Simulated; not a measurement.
# Mg_Si in SiC (P6_3mc), charge 0, part 2 of 2

Aim: the structure, spin and electronic states of Mg_Si in SiC (P6_3mc) with charge 0. The model is a cell of 108 host atoms with 1 Si taken out and 1 Mg put in.

Plane-wave PAW DFT, r2SCAN; relaxation and single points of a defect supercell.

So far: Starting point; Relaxing the atoms, r2SCAN.

### 2. Relaxing the atoms, r2SCAN (continued)

Level of this step: plane-wave PAW DFT, r2SCAN; relaxation of all atoms of a defect supercell; PAW set soft_1.

The steps of the relaxation:

```csv
step,energy less that of the first step (eV),largest force component (eV/Å)
1,0.0000,5.7024
2,-4.0573,2.6163
3,-5.3537,0.2410
4,-5.3669,0.3155
5,-5.3815,0.0366
6,-5.3819,0.0128
```

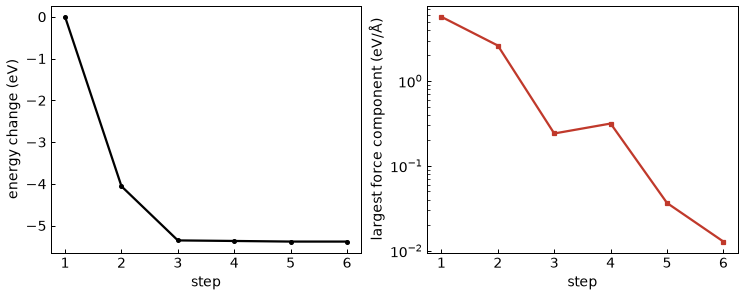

Energy and largest force along the relaxation.

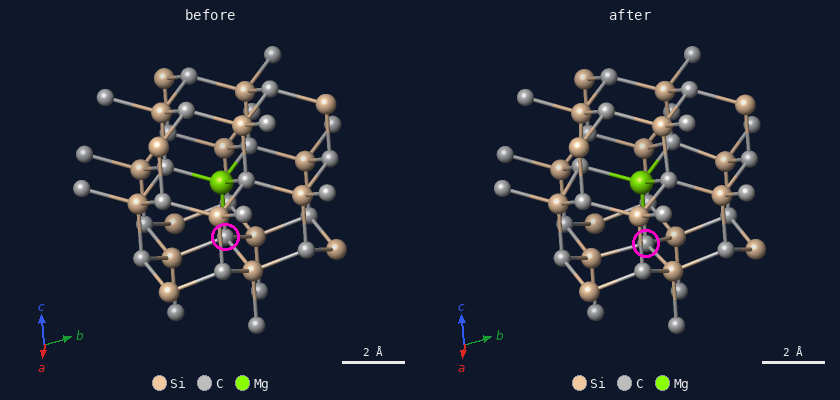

Before and after: the atoms that start within 5 Å of the centre. C104, which moves most, is ringed if it is among them.

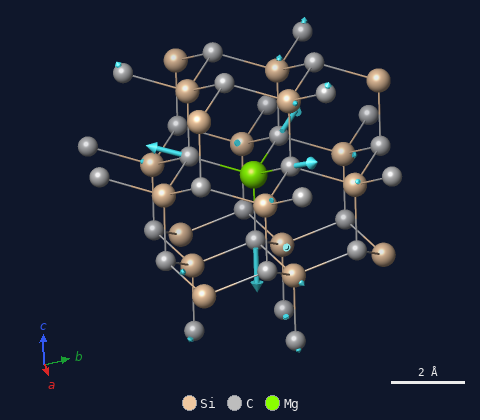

Displacements in the relaxation from the typed sites near the centre, exaggerated, the mean shift taken out; the longest in the cell stands for 0.23 Å.

The atoms that moved most (Å, from the sites as typed, ahead of the random displacement, the mean shift of all atoms taken out):

```csv
atom,dx,dy,dz,length
C104,-0.008,0.002,-0.229,0.229
C71,-0.186,0.107,0.074,0.227
C59,-0.013,-0.173,0.053,0.181
C107,0.138,0.095,0.053,0.176
Si62,-0.028,0.015,-0.017,0.036
C69,-0.010,0.007,0.030,0.032
C33,0.014,0.006,0.028,0.032
Si50,-0.007,-0.024,-0.018,0.031
```

The largest force component ends at 0.0128 eV/Å, within the tolerance of 0.02 eV/Å. The energy fell by 5.38 eV, counted from the randomly displaced start.

Neighbours of Mg101 at the end:

```csv
atom,distance (Å)
C107,2.064
C59,2.070
C71,2.105
C104,2.126
Si29,3.074
Si89,3.078
Si5,3.087
Si53,3.091
Si51,3.093
Si99,3.093
Si77,3.095
Si65,3.097
Si63,3.107
Si98,3.113
Si62,3.114
Si50,3.117
```

### 3. Single point

Defect states can disperse in a cell of this size, so the energy is taken again at a 2×2×2 shifted mesh, on the relaxed structure. This run also reports how far each state near the gap is spread, and the spin density at the nuclei.

The sampling is now a 2×2×2 shifted mesh.

Input file q0_M2.point/input.yaml:

```yaml
crystal:
  checkpoint: "../q0_M2.relax.run"
  host: checkpoint
basis:
  ecutwfc: 500
  xc_grid: 2
hamiltonian:
  xc: r2scan
  pseudopotentials: { kind: paw, paw: { folder: soft_1 } }
kpoints:
  mp_grid: { grid: [2, 2, 2], shift: [0.5, 0.5, 0.5] }
magnetization:
  spin_polarized: true
  initial_magnetization: 2
  spin_locking: { lock_magnetization: hard }
scf:
  occupations: { method: fermi_dirac, width: 0.01 }
  max_iter: 80
output:
  forces: true
  eigenvalues: true
  charged_corrections:
    epsilon: [7.09, 7.09, 7.35]
    static_epsilon: [10.43, 10.43, 10.95]
    defect_position: [0.666667, 0.666667, 0.499722]
  eigenstates: { localisation: true }
  populations: true
  efg: {}
  band_densities: [{ bands: [v1, v1] }, { bands: [c1, c1] }]
  write_density: true
  write_potential: true
  volumetric_format: npy
  elf: true
checkpoint:
  read: "../q0_M2.relax.run"
  write: "../q0_M2.point.run"
  compress: false
  write_wavefunctions: false
  write_every: 100000
```

On the command line:

```console
> dft run input.yaml --threads 4 --pin off --max-ram 15073MiB --backend cpu --events-out ev --progress --plain --runs-dir out
```

Numbers of over 12 decimals in the logs are rounded to 6 here.

The program printed:

```text
[...]
crystal.checkpoint: the structure is that of <dir>, a `relax` run, at its step 6: its result, under r2scan at a charge of 0 e; 108 atoms read, 0 with a starting moment; crystal.structure_sha256 for this input is
[...]
Crystal: 108 atoms, lattice volume = 1116.095 Å³
Basis set: ecut = 500 eV, 28399 PW (Γ), exchange–correlation on 144×144×240 points (8 copies of the dense FFT grid, shifted against one another)
Bands: 328, of which v1, the nominal top of the filled ones, is band 219 counted from 1 (218 counted from 0)
Symmetry: 1 space group operations
[...]
k-points: 4 of 8 (time reversal used)
[...]
Stability of the state it starts from, as read at its close in the collinear treatment: not read, because the mixer in use, unlike msr1, does not test its closes by its own steps (another_mixer); its run was given moments
Starting moments: Σ|m| = 2 μB on 108 of 108 sites; this step starts from the density that it was given
[...]
SCF iter  15: F=-49414.755813 eV  HF=-49414.755813 eV  |F-HF|=4.37e-11  |Δ(HF+E_count)|=   5.35e-9  Δρ=4.63e-7 (↑4.09e-7 ↓4.63e-7)  dr2=5.72e-9  dr2_τ=5.87e-11  dr2_m=4.38e-10  M=2.000 μB ∫|m|=2.273 μB  ethr=6.23e-12  ⟨swp⟩=8.0  Hψ=13509  notcnv=0
SCF 1 converged in 15 iterations: F = -49414.755813 eV  dr2 = 5.72e-9
[...]
this state was not tested for a lower state beside it, because the mixer in use, unlike msr1, does not test its closes by its own steps (another_mixer; see scf.mixing.algorithm and scf.lower_state_search)
SCF converged after 15 iterations
Magnetization: 2.0000 μB (220.0000 up, 218.0000 down)
Absolute magnetization: 2.2777 μB (∫|ρ↑−ρ↓|, with the PAW one-centre terms)
[...]
Per-site moments (μB) at R_I (Å): [(-3.710984993495984e-5, 0.776388), (-0.000425912, 0.776260), (-0.00098969, 0.777565), [... 105 left out ...]
Free energy (F): -49414.755813 eV
[...]
Internal energy: -49414.755808 eV  (E = F + TS)
E sigma→0 (E₀):  -49414.755810 eV
Entropy (-TS):   -0.000005 eV (-0.000 meV/atom)
Fermi energy:    9.723130 (↑ 10.722387, ↓ 9.723130) eV
[...]
--- Forces (eV/Å), atoms counted from 1 ---
  atom   1  Si     0.04962888    -0.02164281     0.07087541
  atom   2  Si    -0.04021009     0.03354814    -0.00603107
  [... 2 atoms left out ...]
  atom   5  Si    -0.34511849     0.21140576    -0.33412168
  [... 23 atoms left out ...]
  atom  29  Si     0.20310608    -0.09335325    -0.11902282
  [... 21 atoms left out ...]
  atom  51  Si     0.00141515    -0.05182444     0.15199895
  [... 1 atom left out ...]
  atom  53  Si    -0.29652059     0.22030379    -0.30999009
  [... 5 atoms left out ...]
  atom  59  C      0.18992254    -0.15072385     0.29623973
  [... 11 atoms left out ...]
  atom  71  C     -0.01893832     0.00423415    -0.02647554
  [... 17 atoms left out ...]
  atom  89  Si     0.13525559    -0.12251011    -0.09465215
  [... 11 atoms left out ...]
  atom 101  Mg    -0.18078845     0.07545694    -0.31584037
  [... 2 atoms left out ...]
  atom 104  C     -0.01192012     0.03721902     0.19886099
  [... 2 atoms left out ...]
  atom 107  C      0.27968172    -0.08359795     0.27321906
  [... 1 atom left out ...]
  max |Σ_I F_I| component: 7.76e-2 eV/Å
--- PAW observables at the nuclei: V_zz in 10²¹ V/m², potentials from the cell's mean, atoms counted from 1 ---
  [... 8 lines on atoms farther from the defect left out ...]
  atom   5  Si V_zz =    -1.335231   η = 0.3767   by run symmetry: allowed
            electrostatic potential = -1361.579605 V   contact ρ = 12850.693921 e/Å³   contact ρ_s (e/Å³): all electrons -0.151581, valence -0.143548
  [... 46 lines on atoms farther from the defect left out ...]
  atom  29  Si V_zz =    -1.345732   η = 0.1045   by run symmetry: allowed
[...]
atom  51  Si V_zz =    -0.980520   η = 0.0683   by run symmetry: allowed
[...]
atom  53  Si V_zz =    -1.261866   η = 0.3631   by run symmetry: allowed
[...]
atom  59  C  V_zz =    +0.505562   η = 0.2083   by run symmetry: allowed
[...]
atom  71  C  V_zz =    +1.294638   η = 0.0787   by run symmetry: allowed
[...]
atom  89  Si V_zz =    -1.299305   η = 0.1717   by run symmetry: allowed
[...]
atom 101  Mg V_zz =    +0.840892   η = 0.7022   by run symmetry: allowed
[...]
atom 104  C  V_zz =    +1.119085   η = 0.0324   by run symmetry: allowed
[...]
atom 107  C  V_zz =    +0.356379   η = 0.2361   by run symmetry: allowed
[...]
--- Band table (eV; the first three rows and the last of 8) ---
[...]
[... further k-points left out ...]
--- Löwdin populations: 108 sites ---
  site symbol       q [e]    m [muB]
     0     Si      2.9324    -0.0003
     1     Si      2.9333    -0.0012
  [... 2 atoms left out ...]
     4     Si      2.9521    -0.0154
  [... 23 atoms left out ...]
    28     Si      2.9579    -0.0126
  [... 21 atoms left out ...]
    50     Si      2.9612    -0.0134
  [... 1 atom left out ...]
    52     Si      2.9521    -0.0165
  [... 5 atoms left out ...]
    58      C      5.1120     0.3307
  [... 11 atoms left out ...]
    70      C      5.0534     0.4412
  [... 17 atoms left out ...]
    88     Si      2.9584    -0.0136
  [... 11 atoms left out ...]
   100     Mg      8.4537    -0.0156
  [... 2 atoms left out ...]
   103      C      5.0677     0.4004
  [... 2 atoms left out ...]
   106      C      5.1238     0.3074
  [... 1 atom left out ...]
  spilling = 0.010128 (of n_electrons = 438.000000)
--- Band densities, each state counted as filled ---
  window                                       electrons  max residual (eV)  cut levels
  bands: [v1, v1]                    1.000000 + 1.000000             2.6e-4           0
  bands: [c1, c1]                    1.000000 + 1.000000             2.3e-4           0
```

It took 9.3 min on 4 threads of Intel Xeon Platinum 8259CL at 2.50GHz (Skylake/Cascade Lake), shared host; peak memory 9.3 GiB; 35 min of CPU time.

The column dr2 measures how far the density is from self-consistency, as an energy; F and HF (Harris–Foulkes) agree once it is small.

Under r2SCAN at a 2×2×2 shifted mesh the largest force component on this structure is 0.37 eV/Å, so it isn't at rest in these settings.

From eigenstates.tsv, first k-point; energies on the run's zero. The participation number counts the atoms that a state is spread over, of 108; bands count from 0.

```csv
spin,band,energy (eV),occupation,participation,largest share on,share
down,212,8.692,1.00,72.4,C103,0.03
down,213,8.789,1.00,74.1,C7,0.03
down,214,8.843,1.00,67.7,C58,0.03
down,215,8.945,1.00,75.0,C81,0.03
down,216,9.009,1.00,76.7,C59,0.03
down,217,9.219,1.00,18.6,C107,0.16
down,218,9.824,0.00,9.3,C104,0.28
down,219,9.975,0.00,8.2,C71,0.31
down,220,12.256,0.00,94.3,Si64,0.02
down,221,12.283,0.00,99.2,Si4,0.02
down,222,12.544,0.00,95.7,Si75,0.02
up,214,8.747,1.00,64.8,C8,0.04
up,215,8.851,1.00,63.5,C71,0.04
up,216,8.908,1.00,73.5,C43,0.03
up,217,9.009,1.00,59.1,C107,0.06
up,218,9.185,1.00,22.6,C59,0.13
up,219,9.248,1.00,28.7,C104,0.11
up,220,12.239,0.00,96.6,Si64,0.02
up,221,12.264,0.00,99.5,Si4,0.02
up,222,12.531,0.00,95.9,Si75,0.02
up,223,12.549,0.00,92.6,Si87,0.02
up,224,12.812,0.00,104.9,Si4,0.01
```

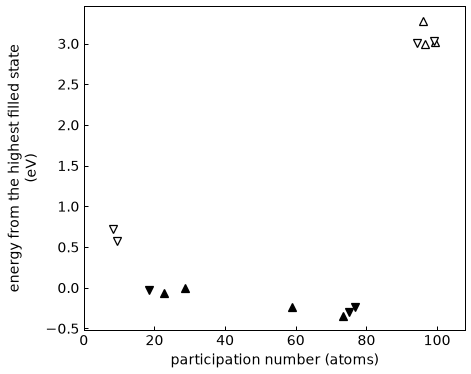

States next to the filling edge at the first k-point: energy against spread. Filled marks are occupied, open marks empty; triangles up and down are the spins.

Under r2SCAN at the first k-point of a 2×2×2 shifted mesh, the highest filled state is spin up, spread over 29 of 108 atoms, and the lowest empty one, 0.58 eV above it, is spin down, spread over 9 of 108 atoms.

Valence electrons by atom (Löwdin), nearest atoms first, with the excess over far atoms of the same element, which can also hold differences between inequivalent host sites (the log counts sites from 0):

```csv
atom,distance from the centre (Å),electrons,excess
Mg101,0.01,8.454,-
C107,2.06,5.124,0.147
C59,2.07,5.112,0.135
C71,2.11,5.053,0.076
C104,2.12,5.068,0.091
Si29,3.07,2.958,0.016
Si89,3.07,2.958,0.016
Si53,3.09,2.952,0.010
```

The largest moments in the atoms' spheres: C71 0.23, C104 0.21, C59 0.18, C107 0.16, C47 0.07, C35 0.06 μB.

Isotropic hyperfine couplings from the contact spin densities (Fermi contact term with core polarisation, no dipolar part), the largest:

```csv
atom,isotope,distance from the centre (Å),contact spin density (e/Å³),A (MHz)
C71,13C,2.11,0.278,23.2
C104,13C,2.12,0.256,21.3
C59,13C,2.07,0.201,16.8
C107,13C,2.06,0.183,15.3
Si65,29Si,3.10,-0.168,11.1
Si77,29Si,3.10,-0.167,11.0
Si63,29Si,3.11,-0.162,10.7
Si53,29Si,3.09,-0.160,10.5
Si5,29Si,3.09,-0.152,10.0
Si62,29Si,3.11,-0.149,9.8
```

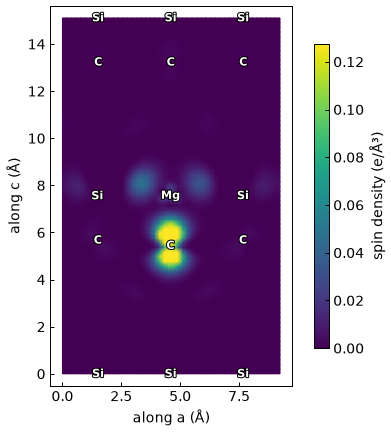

Spin density in the ac plane at fractional y = 0.667, through the centre, with atoms of Si and C and Mg within 0.45 Å of it.

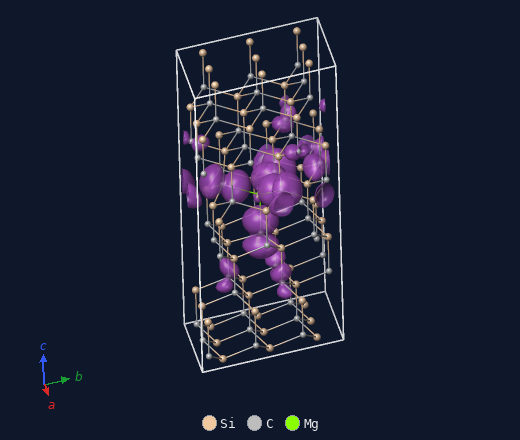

Surface of spin density = 0.013 e/Å³, which holds about 70 % of the integral of its size.

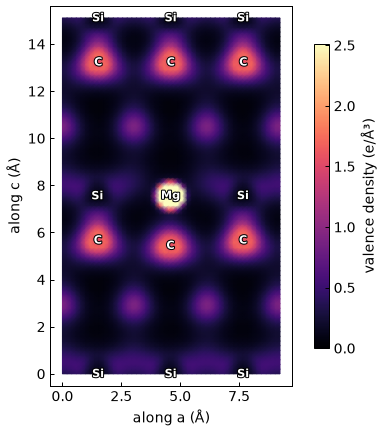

Valence density in the ac plane at fractional y = 0.667, through the centre, with atoms of Si and C and Mg within 0.45 Å of it. It is the smooth field of the valence electrons, not physical close to the nuclei.

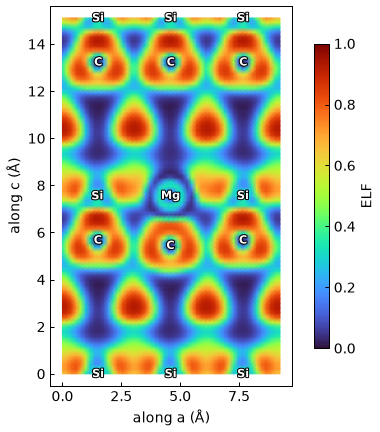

ELF in the ac plane at fractional y = 0.667, through the centre, with atoms of Si and C and Mg within 0.45 Å of it. It is the smooth field of the valence electrons, not physical close to the nuclei.

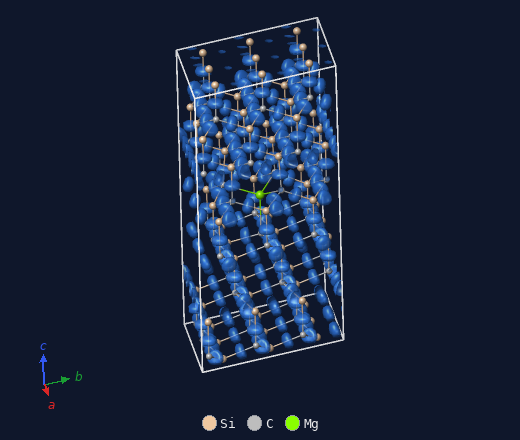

Surface of ELF = 0.85.

From the caveats of place-levels on the r2SCAN run of this state at a 2×2×2 shifted mesh, each cut to its opening words:

- charge 0 (2 μB): flagged: stability check not made

### 4. Summary of results

| Property | Result |
| --- | --- |
| charge | 0 |
| total moment | 2.00 μB, locked in the input |
| energy gained in the first finished relaxation of this state as set up | 5.38 eV, from the randomly displaced start |
| largest displacement from the ideal sites | 0.23 Å |
| neighbours of Mg101 | C 2.06, C 2.07, C 2.11, C 2.13, Si 3.07, Si 3.08, Si 3.09, Si 3.09, Si 3.09, Si 3.09, Si 3.09, Si 3.10, Si 3.11, Si 3.11 Å |
| move of Mg101 off its site | 0.01 Å |
| highest filled state at the first k-point | spin up, spread over 29 of 108 atoms |
| lowest empty state at the first k-point | 0.58 eV above it, spin down, spread over 9 of 108 atoms |
| largest moment in an atom's sphere | 0.23 μB on C71 |

In words: At charge 0 the cell relaxes by 5.38 eV from its start (a figure that depends in part on that start) in its first finished relaxation; after the last one (r2SCAN) atoms stand up to 0.23 Å from the ideal sites; at the first k-point the highest filled state is spread over 29 of 108 atoms and the lowest empty one lies 0.58 eV above it. place-levels (r2SCAN) holds charge 0 at 2 μB (lowest) and 0 μB (0.22 eV over the lowest), and puts (+1/0) at 0.00 eV (with band filling) and (0/−1) at 0.55 eV above the valence top, with a gap of 2.37 eV. The energy fell by 5.382 eV from the randomly displaced start; against the sites as typed, C104 ends farthest off, by 0.23 Å, once the mean shift is taken out. What this leaves open: r2SCAN makes the gap too small and tends to spread out bound carriers; force components of up to 0.37 eV/Å remain in a run at the final settings.

[Logs are printed without paths, hosts, clocks, repeated set-up lines and the standing remarks that a program may print on its own settings, such as how far it seeks lower states.]

[Hosts, paths, dates, database ids (printed as entryN), source tags and the programs' standing remarks are cut or masked in the printed files.]

[A defect's name tells the site on which it was built; relaxed atoms can leave that site.]

[For some hosts the program warned that the k-mesh of the response run may be too coarse for force constants and the static dielectric constant; such warnings are not shown here.]
